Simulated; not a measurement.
# Atoms in KS

KS, hexagonal, space group P6̄2m (No. 189), with a = 8.464 Å and c = 5.710 Å. Cell and atoms were relaxed with PBEsol.

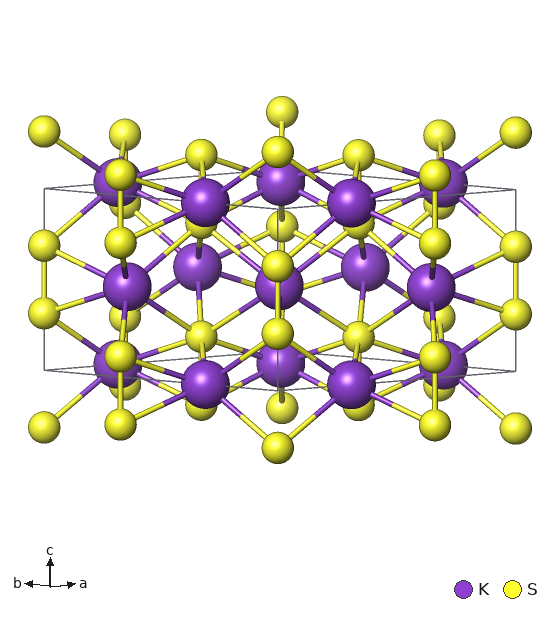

The frame is the conventional cell. Atoms beyond the cell are drawn where they complete the neighbours of those inside.

Each K has six S neighbours, 3.12–3.26 Å away. Each S is bound to six K and one S. The bonds link all atoms into one three-dimensional net.

The conventional cell holds 6 formula units in 354.2 Å³, which makes a density of 2.00 g/cm³. The run says nothing on whether this crystal structure is the stable one.

Run time: 35 s on 2 threads of Arm Neoverse V2, shared host (cell relaxation, PBEsol, KS, 12 atoms, k-mesh 4×4×5, cutoff 420 eV).
